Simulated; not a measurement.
**C2H7AlO: a spread of methods and bases**

Aim: run C2H7AlO under a spread of inputs, and see what each costs and gives.

Computed with an electronic-structure code, Gaussian basis. Level: the settings change from run to run.

### Step 1. The geometry

An earlier PBE0-D4 in a triple-zeta def2 set relaxation fixed the geometry.

11 atoms, charge 0, spin multiplicity 1.

Atoms are counted from 1 here; the program's logs count them from 0.

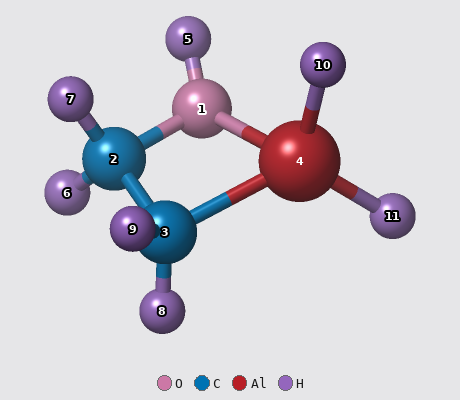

The structure; oxygen pink, carbon blue, aluminium red, hydrogen purple; atoms are numbered from 1 in the order of the file.

### Step 2. r2SCAN/ANO-RCC-VTZP

This run has D3(BJ) dispersion.

Input file in.yaml:

```yaml
crystal:
  periodic: [false, false, false]
  atoms:
    - {symbol: O, position_ang: [-0.713994, 0.608201, -0.851466]}
    - {symbol: C, position_ang: [-0.226537, 0.921316, 0.518415]}
    - {symbol: C, position_ang: [0.284491, -0.407220, 1.015576]}
    - {symbol: Al, position_ang: [0.241177, -1.141718, -0.850467]}
    - {symbol: H, position_ang: [-0.625843, 1.343313, -1.464757]}
    - {symbol: H, position_ang: [-1.075880, 1.345808, 1.056987]}
    - {symbol: H, position_ang: [0.560218, 1.672305, 0.425110]}
    - {symbol: H, position_ang: [-0.403522, -0.880773, 1.715966]}
    - {symbol: H, position_ang: [1.266491, -0.326208, 1.480290]}
    - {symbol: H, position_ang: [1.534872, -0.897422, -1.759354]}
    - {symbol: H, position_ang: [-0.776171, -2.294602, -1.265700]}
basis:
  gaussian: {orbitals: ANO-RCC-VTZP}
hamiltonian: {xc: {name: r2SCAN}, dispersion: d3bj}
```

On the command line:

```bash
$ dft run in.yaml --threads 2 --pin off --events-out ev --progress --plain --max-ram 4352MiB
```

Standard output:

```text
Warning: the engine holds no damping parameters fitted to this dispersion correction and functional, so the run takes those fitted to r2scan beside the three-body term, which d3bj leaves out (hamiltonian.dispersion, under Limitations)
Functional definition: r2SCAN
  name "r2SCAN"
  cite "Furness, Kaplan, Ning, Perdew & Sun, J. Phys. Chem. Lett. 11, 8208 (2020) doi:10.1021/acs.jpclett.0c02405"
  cite "Furness, Kaplan, Ning, Perdew & Sun, J. Phys. Chem. Lett. 11, 9248 (2020) doi:10.1021/acs.jpclett.0c03077"
  parent r2scan
  parameter k0 = 0.174
  parameter k1 = 0.065
  parameter a1 = 4.9479
  exchange = r2scan_x(k0 = k0, k1 = k1, a1 = a1)
  correlation = r2scan_c
1414 factors; their error is unknown
mean field evaluation 1: about -10835.4582 eV, gradient 6.8e1 eV
mean field evaluation 2: about -10820.1246 eV, gradient 1.0e2 eV
mean field evaluation 4: about -10845.2250 eV, gradient 7.1e0 eV
mean field evaluation 8: about -10845.3255 eV, gradient 2.0e-1 eV
mean field evaluation 16: about -10845.2883 eV, gradient 6.3e-5 eV
mean field -10845.28833138 eV, -398.5569949776 hartree, gradient 6.3e-5 eV, S^2 0.000000; 0 other end points of the search recorded, 0 dependent functions left out
reference -10845.28835453 eV, -398.5569958283 hartree; 20, 20 occupied and 202, 202 virtual orbitals, 1414 factors
Total energy: -10845.34289896 eV, -398.5590002993 hartree
Relativity: scalar
```

Run time: 10 s. Hardware: 2 threads of Arm Neoverse V2, shared host; peak memory 0.35 GiB.

### Step 3. wB97/def2-SVP

Set apart from the defaults: unrestricted orbitals.

in.yaml, as its differences from that of step 2:

```diff
@@ -15,3 +15,5 @@
 basis:
-  gaussian: {orbitals: ANO-RCC-VTZP}
-hamiltonian: {xc: {name: r2SCAN}, dispersion: d3bj}
+  gaussian: {orbitals: def2-SVP}
+magnetization: {spin_polarized: true, initial_magnetization: 0}
+hamiltonian: {xc: {name: wB97}}
+output: {forces: true}
```

Launched as before.

Standard output (excerpt; [...] marks lines left out):

```text
Functional definition: wB97
  name "wB97"
  cite "Chai & Head-Gordon, J. Chem. Phys. 128, 084106 (2008) doi:10.1063/1.2834918"
  cite "Becke, J. Chem. Phys. 107, 8554 (1997) doi:10.1063/1.475007"
[...]
  # The coefficients of nought are those of the uniform gas.
[...]
      + integral(e_c_pw_opposite_spin*poly(b97_u_opposite, 1, cos1, cos2, cos3, cos4))
1058 factors; their error is unknown
354 factors; integrals over basis functions are off by at most 2.4e-5 eV
[...]
mean field -10825.75018245 eV, -397.8389812478 hartree, gradient 3.1e-5 eV, S^2 0.000000; 0 other end points of the search recorded, 0 dependent functions left out
[...]
reference -10825.75017180 eV, -397.8389808567 hartree; 20, 20 occupied and 75, 75 virtual orbitals, 1058 factors
Total energy: -10825.75017180 eV, -397.8389808567 hartree
Atom 0 at    -0.713994     0.608201    -0.851466 Å, force     0.044929     0.043977     0.161602 eV/Å
Atom 1 at    -0.226537     0.921316     0.518415 Å, force    -0.177111    -0.196998    -0.261711 eV/Å
Atom 2 at     0.284491    -0.407220     1.015576 Å, force     0.022275    -0.110620    -0.360142 eV/Å
Atom 3 at     0.241177    -1.141718    -0.850467 Å, force     0.022896    -0.241104    -0.057782 eV/Å
Atom 4 at    -0.625843     1.343313    -1.464757 Å, force    -0.044294     0.181354    -0.158643 eV/Å
Atom 5 at    -1.075880     1.345808     1.056987 Å, force    -0.277320     0.171781     0.219740 eV/Å
Atom 6 at     0.560218     1.672305     0.425110 Å, force     0.275298     0.292737    -0.030430 eV/Å
Atom 7 at    -0.403522    -0.880773     1.715966 Å, force    -0.246762    -0.168537     0.270531 eV/Å
Atom 8 at     1.266491    -0.326208     1.480290 Å, force     0.352775     0.036216     0.199361 eV/Å
Atom 9 at     1.534872    -0.897422    -1.759354 Å, force     0.009982     0.000058     0.007808 eV/Å
Atom 10 at    -0.776171    -2.294602    -1.265700 Å, force     0.017332    -0.008864     0.009666 eV/Å
Dipole moment:    -0.123965     0.790037     0.145692 e Å
```

It took 8 s on 2 threads of Arm Neoverse V2, shared host; peak memory 0.29 GiB.

Largest force 0.407 eV/Å, dipole 3.90 D, ⟨S²⟩ 0.000.

### Step 4. wB97M-V/cc-pVTZ-DK

in.yaml, as its differences from that of step 3:

```diff
@@ -15,5 +15,4 @@
 basis:
-  gaussian: {orbitals: def2-SVP}
-magnetization: {spin_polarized: true, initial_magnetization: 0}
-hamiltonian: {xc: {name: wB97}}
+  gaussian: {orbitals: cc-pVTZ-DK}
+hamiltonian: {xc: {name: wB97M-V}}
 output: {forces: true}
```

Same command.

Standard output (excerpt; [...] marks lines left out):

```text
Functional definition: wB97M-V
  name "wB97M-V"
  cite "Mardirossian & Head-Gordon, J. Chem. Phys. 144, 214110 (2016) doi:10.1063/1.4952647"
  cite "Becke, J. Chem. Phys. 107, 8554 (1997) doi:10.1063/1.475007"
  cite "Vydrov & Van Voorhis, J. Chem. Phys. 133, 244103 (2010) doi:10.1063/1.3521275"
  # Of w^i u^j: cxij and so on, Table III.
[...]
  gx(w, u) = 1 - cx + cx01*u + cx10*w
  gss(w, u) = css00 + css04*u^4 + css10*w + css20*w^2 + css43*w^4*u^3
  gos(w, u) = cos00 + cos10*w + (cos20 + cos21*u)*w^2 + (cos60 + cos61*u)*w^6
[...]
      + integral(e_c_pw_mod_opposite_spin*gos(b97_w_opposite, b97_u_opposite)) + vv10(b, c)
1187 factors; their error is unknown
315 factors; integrals over basis functions are off by at most 1.3e-5 eV
[...]
Atom 1 at    -0.226537     0.921316     0.518415 Å, force     0.002037     0.306696     0.229756 eV/Å
Atom 2 at     0.284491    -0.407220     1.015576 Å, force     0.068914    -0.168884     0.115892 eV/Å
Atom 3 at     0.241177    -1.141718    -0.850467 Å, force     0.056212    -0.179950    -0.108543 eV/Å
Atom 4 at    -0.625843     1.343313    -1.464757 Å, force    -0.005871    -0.006826     0.007228 eV/Å
Atom 5 at    -1.075880     1.345808     1.056987 Å, force     0.093357    -0.046854    -0.056342 eV/Å
Atom 6 at     0.560218     1.672305     0.425110 Å, force    -0.075502    -0.071559     0.002512 eV/Å
Atom 7 at    -0.403522    -0.880773     1.715966 Å, force     0.050664     0.053385    -0.049876 eV/Å
Atom 8 at     1.266491    -0.326208     1.480290 Å, force    -0.085434     0.007407    -0.033435 eV/Å
Atom 9 at     1.534872    -0.897422    -1.759354 Å, force    -0.077707    -0.011031     0.055345 eV/Å
Atom 10 at    -0.776171    -2.294602    -1.265700 Å, force     0.069758     0.083667     0.025858 eV/Å
Dipole moment:    -0.126915     0.765811     0.159654 e Å
```

Wall time 15 s (2 threads of Arm Neoverse V2, shared host); peak memory 0.7 GiB.

Largest force 0.383 eV/Å, dipole 3.81 D.

### Step 5. PBE-QIDH/x2c-TZVPPall

Set apart from the defaults: atoms shaken by 0.08 Å.

Input file in.yaml:

```yaml
crystal:
  periodic: [false, false, false]
  atoms:
    - {symbol: O, position_ang: [-0.736309, 0.597349, -0.848512]}
    - {symbol: C, position_ang: [-0.142688, 0.791792, 0.535541]}
    - {symbol: C, position_ang: [0.309249, -0.357842, 0.946230]}
    - {symbol: Al, position_ang: [0.465836, -1.239897, -0.952563]}
    - {symbol: H, position_ang: [-0.469194, 1.282802, -1.600559]}
    - {symbol: H, position_ang: [-0.973045, 1.223734, 1.074260]}
    - {symbol: H, position_ang: [0.543752, 1.900338, 0.478440]}
    - {symbol: H, position_ang: [-0.454788, -0.886775, 1.740233]}
    - {symbol: H, position_ang: [1.304818, -0.181566, 1.498973]}
    - {symbol: H, position_ang: [1.587057, -0.849939, -1.803400]}
    - {symbol: H, position_ang: [-0.904453, -2.391452, -1.284307]}
basis:
  gaussian: {orbitals: x2c-TZVPPall}
hamiltonian: {xc: {name: PBE-QIDH}}
output: {forces: true}
```

The command is unchanged.

Standard output (excerpt; [...] marks lines left out):

```text
Functional definition: PBE-QIDH
  name "PBE-QIDH"
  cite "Brémond, Sancho-García, Pérez-Jiménez & Adamo, J. Chem. Phys. 141, 031101 (2014) doi:10.1063/1.4890314"
  cite "Perdew, Burke & Ernzerhof, Phys. Rev. Lett. 77, 3865 (1996) doi:10.1103/PhysRevLett.77.3865"
[...]
1362 factors; integrals over basis functions are off by at most 9.3e-4 eV
[...]
mean field -10827.20045948 eV, -397.8922779460 hartree, gradient 6.6e-6 eV, S^2 0.000000; 0 other end points of the search recorded, 0 dependent functions left out
8 core orbitals not correlated: weight in the atoms' cores, before any rotation towards them, 1.000 or more for the frozen orbitals, at most 0.000 for the correlated occupied ones
reference -10827.20047475 eV, -397.8922785070 hartree; 12, 12 occupied and 213, 213 virtual orbitals, 1362 factors
second order -21.29195425 eV of doubles, -0.00000000 eV of singles
[...]
Atom 1 at    -0.142688     0.791792     0.535541 Å, force    -2.750789    11.928594    -3.506754 eV/Å
Atom 2 at     0.309249    -0.357842     0.946230 Å, force     3.944832    -8.623127     5.218103 eV/Å
Atom 3 at     0.465836    -1.239897    -0.952563 Å, force    -4.319289    -0.375608     2.011072 eV/Å
Atom 4 at    -0.469194     1.282802    -1.600559 Å, force    -0.835818    -2.085850     3.069405 eV/Å
Atom 5 at    -0.973045     1.223734     1.074260 Å, force    -0.475647    -0.100742     0.119903 eV/Å
Atom 6 at     0.543752     1.900338     0.478440 Å, force    -1.219976    -3.739243    -0.075535 eV/Å
Atom 7 at    -0.454788    -0.886775     1.740233 Å, force     2.117117     1.082042    -2.162350 eV/Å
Atom 8 at     1.304818    -0.181566     1.498973 Å, force    -1.483458    -0.837626    -0.769272 eV/Å
Atom 9 at     1.587057    -0.849939    -1.803400 Å, force     1.594344     0.272016    -1.198383 eV/Å
Atom 10 at    -0.904453    -2.391452    -1.284307 Å, force     1.851004     1.039789     0.219063 eV/Å
Dipole moment:     0.217794     0.506663     0.059898 e Å
```

Wall time 19 s (2 threads of Arm Neoverse V2, shared host); peak memory 0.74 GiB.

Largest force 12.734 eV/Å, dipole 2.66 D.

### Step 6. revPBE0/def2-mTZVPP

Set apart from the defaults: coordinates scaled by 1.12, high accuracy, the search for lower states set to light.

Input file in.yaml:

```yaml
crystal:
  periodic: [false, false, false]
  atoms:
    - {symbol: O, position_ang: [-0.799673, 0.681185, -0.953642]}
    - {symbol: C, position_ang: [-0.253722, 1.031874, 0.580624]}
    - {symbol: C, position_ang: [0.318630, -0.456086, 1.137445]}
    - {symbol: Al, position_ang: [0.270118, -1.278724, -0.952523]}
    - {symbol: H, position_ang: [-0.700944, 1.504510, -1.640528]}
    - {symbol: H, position_ang: [-1.204986, 1.507305, 1.183825]}
    - {symbol: H, position_ang: [0.627444, 1.872982, 0.476124]}
    - {symbol: H, position_ang: [-0.451945, -0.986466, 1.921881]}
    - {symbol: H, position_ang: [1.418469, -0.365353, 1.657925]}
    - {symbol: H, position_ang: [1.719057, -1.005113, -1.970476]}
    - {symbol: H, position_ang: [-0.869312, -2.569954, -1.417584]}
basis:
  gaussian: {orbitals: def2-mTZVPP}
hamiltonian: {xc: {name: revPBE0}}
accuracy: high
scf: {lower_state_search: light}
output: {forces: true}
```

Launched as before.

Standard output (excerpt; [...] marks lines left out):

```text
Functional definition: revPBE0
  name "revPBE0"
  cite "Zhang & Yang, Phys. Rev. Lett. 80, 890 (1998) doi:10.1103/PhysRevLett.80.890"
  cite "Adamo & Barone, J. Chem. Phys. 110, 6158 (1999) doi:10.1063/1.478522"
  cite "Perdew, Burke & Ernzerhof, Phys. Rev. Lett. 77, 3865 (1996) doi:10.1103/PhysRevLett.77.3865"
[...]
2667 factors; integrals over basis functions are off by at most 4.0e-9 eV
[...]
mean field -10827.61488496 eV, -397.9075078013 hartree, gradient 2.4e-8 eV, S^2 0.000000; 0 other end points of the search recorded, 0 dependent functions left out
[...]
reference -10827.61488914 eV, -397.9075079548 hartree; 20, 20 occupied and 99, 99 virtual orbitals, 2667 factors
Total energy: -10827.61488914 eV, -397.9075079548 hartree
Atom 0 at    -0.799673     0.681185    -0.953642 Å, force     1.434699     2.515761     0.104904 eV/Å
Atom 1 at    -0.253722     1.031874     0.580624 Å, force     0.348233     0.222323     0.435955 eV/Å
Atom 2 at     0.318630    -0.456086     1.137445 Å, force    -0.451896     0.855357     0.005773 eV/Å
Atom 3 at     0.270118    -1.278724    -0.952523 Å, force     0.011533     0.478546     0.252036 eV/Å
Atom 4 at    -0.700944     1.504510    -1.640528 Å, force    -0.131931    -3.032180     2.805219 eV/Å
Atom 5 at    -1.204986     1.507305     1.183825 Å, force     2.366073    -1.337365    -1.785472 eV/Å
Atom 6 at     0.627444     1.872982     0.476124 Å, force    -2.308526    -2.258779     0.093097 eV/Å
Atom 7 at    -0.451945    -0.986466     1.921881 Å, force     1.895380     1.532195    -2.033183 eV/Å
Atom 8 at     1.418469    -0.365353     1.657925 Å, force    -2.847196    -0.027477    -1.394984 eV/Å
Atom 9 at     1.719057    -1.005113    -1.970476 Å, force    -1.447783    -0.277223     1.026834 eV/Å
Atom 10 at    -0.869312    -2.569954    -1.417584 Å, force     1.131415     1.328843     0.489822 eV/Å
Dipole moment:    -0.070523     0.703917     0.182820 e Å
```

It took 8 s on 2 threads of Arm Neoverse V2, shared host; peak memory 0.51 GiB.

Largest force 4.133 eV/Å, dipole 3.51 D.

[end of part 1 of 2]
